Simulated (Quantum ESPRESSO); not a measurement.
# Phonon dispersion of NaF

Villiaumite (NaF, space group Fm3̄m, No. 225); a = 4.502 Å. The phonons were computed with LDA in Quantum ESPRESSO by linear response on a 4 × 4 × 4 mesh of wavevectors (a plane-wave cutoff of 1320 eV and 8 × 8 × 8 k-points), at the computed lattice constants. The density of states beside it is slightly smoothed.

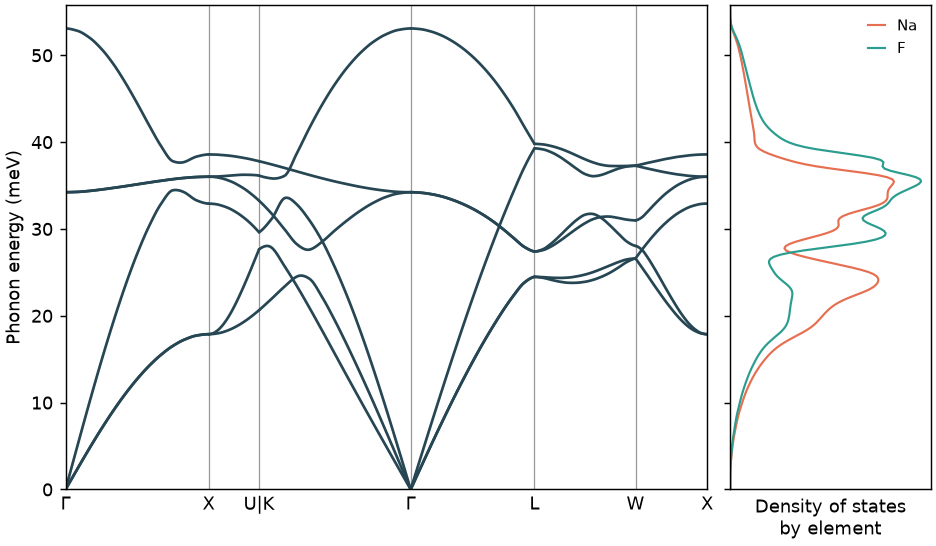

With two atoms in the primitive cell there are six branches, three of them acoustic. On the lines shown the spectrum ends at 53.1 meV, at Γ. The slopes of the acoustic branches next to Γ give speeds of sound towards X of 3.1 km/s for the two transverse waves and 6.6 km/s for the longitudinal one. With these modes the heat capacity at 300 K is 89 % of the Dulong–Petit value.

Wall times in the study that this comes from, which may hold more runs than are used here (LDA, NaF, 2 atoms, k-mesh 8×8×8, cutoff 97 Ry), on shared hosts:

| program | run | q-mesh | hardware | wall time |
| --- | --- | --- | --- | --- |
| Quantum ESPRESSO's pw.x | SCF | – | 4 MPI ranks of Intel Xeon at 2.50GHz (Skylake/Cascade Lake) | 10 s |
| Quantum ESPRESSO's ph.x | phonons by linear response | 4×4×4 | 4 MPI ranks of Intel Xeon at 2.50GHz (Skylake/Cascade Lake) | 48 min |
| Quantum ESPRESSO's matdyn.x | phonon dispersion | 4×4×4 | 1 thread of Intel Xeon at 2.50GHz (Skylake/Cascade Lake) | 0.81 s |

Each time is that of one step. Some steps read the files of earlier runs, which need not all be listed here.

[This study's Quantum ESPRESSO runs used version 7.5.]
